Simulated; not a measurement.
```yaml
crystal:
  lattice:
    - [3.88285, 0.00000, 0.00000]
    - [0.00000, 3.88285, 0.00000]
    - [0.00000, 0.00000, 13.17408]
  atoms:
    - { symbol: K, position: [0.00000, 0.00000, 0.36189] }
    - { symbol: K, position: [0.50000, 0.50000, 0.86189] }
    - { symbol: K, position: [0.50000, 0.50000, 0.13811] }
    - { symbol: K, position: [0.00000, 0.00000, 0.63811] }
    - { symbol: Cu, position: [0.00000, 0.00000, 0.00000] }
    - { symbol: Cu, position: [0.50000, 0.50000, 0.50000] }
    - { symbol: H, position: [0.00000, 0.00000, 0.12627] }
    - { symbol: H, position: [0.50000, 0.50000, 0.62627] }
    - { symbol: H, position: [0.50000, 0.00000, 0.00000] }
    - { symbol: H, position: [0.00000, 0.50000, 0.50000] }
    - { symbol: H, position: [0.50000, 0.50000, 0.37373] }
    - { symbol: H, position: [0.00000, 0.00000, 0.87373] }
    - { symbol: H, position: [0.00000, 0.50000, 0.00000] }
    - { symbol: H, position: [0.50000, 0.00000, 0.50000] }
```

Space group I4/mmm. The cell comes from a database of computed structures, not from a measurement.

All numbers below come from DFT PBEsol, scalar-relativistic, plane waves, PAW.

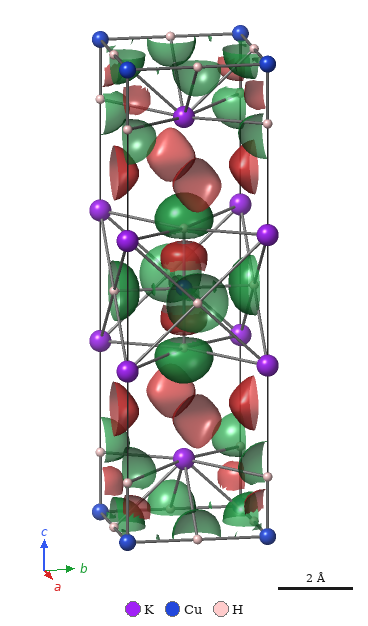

K2CuH4. Density of the crystal less the densities of its K sublattice and of the rest (Cu and H), each computed alone with the atoms in place (the rest with spin, the K sublattice without): green surfaces at +0.02 and red ones at −0.02 e/Å³, in the conventional cell seen slightly off an axis (the regions close to the nuclei are left out). Cores are masked to 1.0 Å (K), 0.9 Å (Cu) and 0.4 Å (H).

In a PAW calculation such maps are meaningful between the atoms, not at the nuclei.

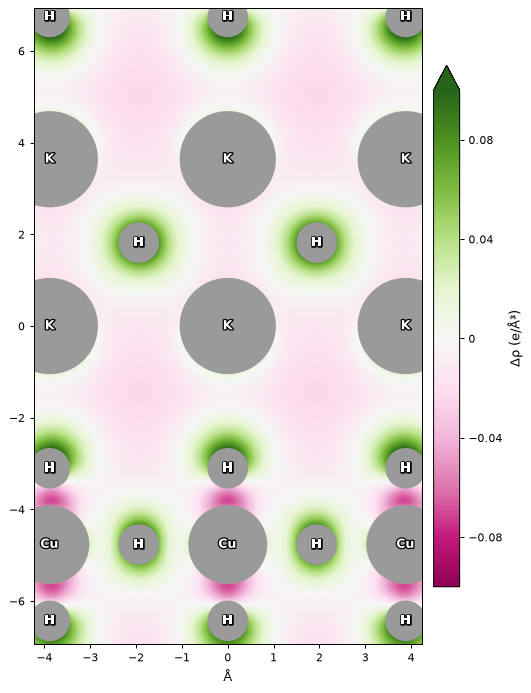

The same field as a map on the (100) plane of the conventional cell, with grey discs over the atomic cores.

**What does the difference density show?**

Over the whole cell, outside the masked cores, the largest gain lies at the edge of the masked core of H, and the largest loss lies at the edge of the masked core of Cu.
About 0.3 e is rearranged for each K atom.
By Bader's partition K carries +0.73 e, so it gives electrons to the rest.

**How much energy binds the K sublattice to the rest, with both frozen?**

E(crystal) − E(K sublattice) − E(rest) is −2.9 eV for each K atom (negative: bound). The references are the frozen sublattices, not the elements, so this isn't a formation energy. A moment in a sublattice run without spin would make it less negative.

Run times: 68 s (whole crystal), 100 s (the rest) and 15 s (sublattice K), on 2 threads of Intel(R) Xeon(R) Processor @ 2.50GHz (Skylake/Cascade Lake) (shared host).
